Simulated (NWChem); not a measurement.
# C3HN (cyanoacetylene) at PBE0/def2-TZVP

What is the vertical ionisation energy of C3HN (cyanoacetylene) at PBE0/def2-TZVP? 

The results are computed with NWChem 7.3.0.

2 further runs of the same task are left out: 2 that didn't finish.

**Measured values to compare with.**

From NIST CCCBDB, for the gas: dipole moment 3.72 D.

The runs below are set against these values where they give the same quantity.

**1. The molecule**

C3HN has 5 atoms, charge 0, and is taken as a singlet. As SMILES, `C#CC#N`. The coordinates come from a PBE0-D4/def2-TZVP relaxation.

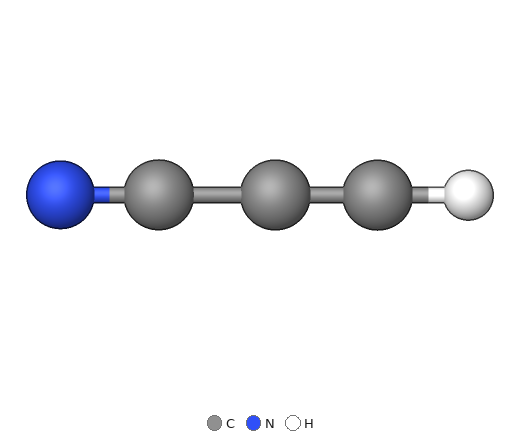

The structure, seen from a chosen angle (carbon grey, nitrogen blue, hydrogen white).

**2. A single-point energy at PBE0/def2-TZVP**

run.nw

```
start run
memory stack 880 mb heap 220 mb global 1100 mb
charge 0

geometry noautosym nocenter noautoz
  C     -0.137800     1.253000     0.148800
  C     -0.000300     0.068900     0.002100
  C      0.157500    -1.280600    -0.165000
  N      0.291100    -2.418400    -0.305600
  H     -0.260600     2.303500     0.278300
end

basis spherical bse
  * library def2-TZVP
end

dft
  xc pbe0
  grid fine
  convergence energy 1e-08
  iterations 100
  mulliken
  noprint "final vectors analysis"
end

task dft energy
```

Command:

```console
$ nwchem run.nw > run.out
```

The log of the run:

```text
[...]
          Wavefunction type:  closed shell.
          No. of atoms     :     5
          No. of electrons :    26
[...]
          Charge           :     0
          Spin multiplicity:     1
[...]
          AO basis - number of functions:   130
[...]
              XC Information
              --------------
                         PBE0 Method XC Functional
                     Hartree-Fock (Exact) Exchange  0.250
          PerdewBurkeErnzerhof Exchange Functional  0.750
            Perdew 1991 LDA Correlation Functional  1.000 local
           PerdewBurkeErnz. Correlation Functional  1.000 non-local
[...]
 d= 0,ls=0.0,diis     1   -169.3431825836 -2.47D+02  1.94D-02  7.34D-01     3.1
[...]
 d= 0,ls=0.0,diis    11   -169.4276089152 -6.59D-10  5.14D-07  4.10D-09    29.6
         Total DFT energy =     -169.427608915152
      One electron energy =     -380.142026171582
           Coulomb energy =      156.676750160837
    Exchange-Corr. energy =      -23.212353580803
 Nuclear repulsion energy =       77.250020676396
[...]
      Total Density - Mulliken Population Analysis
     ---------------------------------------------
    Atom       Charge   Shell Charges
 -----------   ------   -------------------------------------------------------
    1 C    6     6.10   0.86  1.12  0.56  0.52  0.11  1.27  1.27  0.38  0.01 -0.00  0.01
    2 C    6     5.84   0.86  1.11  0.56  0.43  0.01  1.33  1.24  0.22  0.02  0.06  0.01
    3 C    6     6.30   0.86  1.11  0.55  0.61  0.09  1.33  1.17  0.45  0.03  0.09  0.02
    4 N    7     6.96   0.82  1.15  0.62  0.86  0.19  1.42  1.30  0.57  0.01  0.03  0.00
    5 H    1     0.79   0.26  0.44  0.07  0.02
[...]
```

It took 30 s on 1 thread of Intel Xeon at 2.60GHz (Ice Lake), shared host; peak memory 0.12 GiB.

**3. The doublet cation**

nw.nw

```
start nw
title "C3HN PBE0"
memory 2200 mb
charge 1

geometry noautosym nocenter noautoz
  C    -0.137800    1.253000    0.148800
  C    -0.000300    0.068900    0.002100
  C     0.157500   -1.280600   -0.165000
  N     0.291100   -2.418400   -0.305600
  H    -0.260600    2.303500    0.278300
end

basis spherical bse
  C library def2-TZVP
  N library def2-TZVP
  H library def2-TZVP
end

dft
  xc pbe0
  mult 2
  grid fine
  convergence energy 1e-08
  maxiter 100
  mulliken
  print low
end

task dft energy
```

Command:

```console
$ nwchem nw.nw > nw.out
```

The log of the run:

```text
[...]
 d= 0,ls=0.0,diis     1   -168.8852942084 -2.46D+02  1.17D-02  2.52D-01     3.8
[...]
 d= 0,ls=0.0,diis    15   -169.0070541602 -4.46D-09  2.73D-07  2.55D-10    51.4
[...]
         Total DFT energy =     -169.007054160164
      One electron energy =     -372.652764436989
           Coulomb energy =      149.286031242234
    Exchange-Corr. energy =      -22.890341641805
 Nuclear repulsion energy =       77.250020676396
[...]
      Total Density - Mulliken Population Analysis
     ---------------------------------------------
    Atom       Charge   Shell Charges
 -----------   ------   -------------------------------------------------------
    1 C    6     5.81   0.86  1.11  0.60  0.55  0.14  1.22  1.14  0.16  0.01  0.01  0.01
    2 C    6     5.62   0.86  1.11  0.57  0.52 -0.03  1.30  1.13  0.08  0.01  0.05  0.01
    3 C    6     6.09   0.86  1.11  0.55  0.61  0.13  1.32  1.15  0.26  0.02  0.07  0.02
    4 N    7     6.77   0.82  1.15  0.65  0.93  0.25  1.36  1.21  0.36  0.01  0.04  0.00
    5 H    1     0.71   0.25  0.39  0.04  0.02
[...]
      <S2> =      0.7738 (Exact =     0.7500)
[...]
```

It took 52 s on 1 thread of Intel Xeon at 2.60GHz (Ice Lake), shared host; peak memory 0.12 GiB.

**4. Outcome**

At PBE0/def2-TZVP:

| quantity | value |
| --- | --- |
| singlet C3HN: total energy | -169.42761 Eh |
| singlet C3HN: dipole moment | 3.87 D |
| doublet cation: total energy | -169.00705 Eh |
| doublet cation: ⟨S²⟩ | 0.774 |
| vertical ionisation energy (to the doublet cation) | 11.444 eV |

Removing an electron at fixed nuclei costs 11.44 eV (1104 kJ/mol). Mulliken charges (singlet C3HN) run from -0.30 on C3 to +0.21 on H5; they depend strongly on the basis. At PBE0/def2-TZVP: Experiment gives 3.72 D for the dipole moment (NIST CCCBDB), so the computed value is 0.15 D (4 %) too high. Mulliken charges (doublet cation) run from -0.09 on C3 to +0.38 on C2; they depend strongly on the basis.
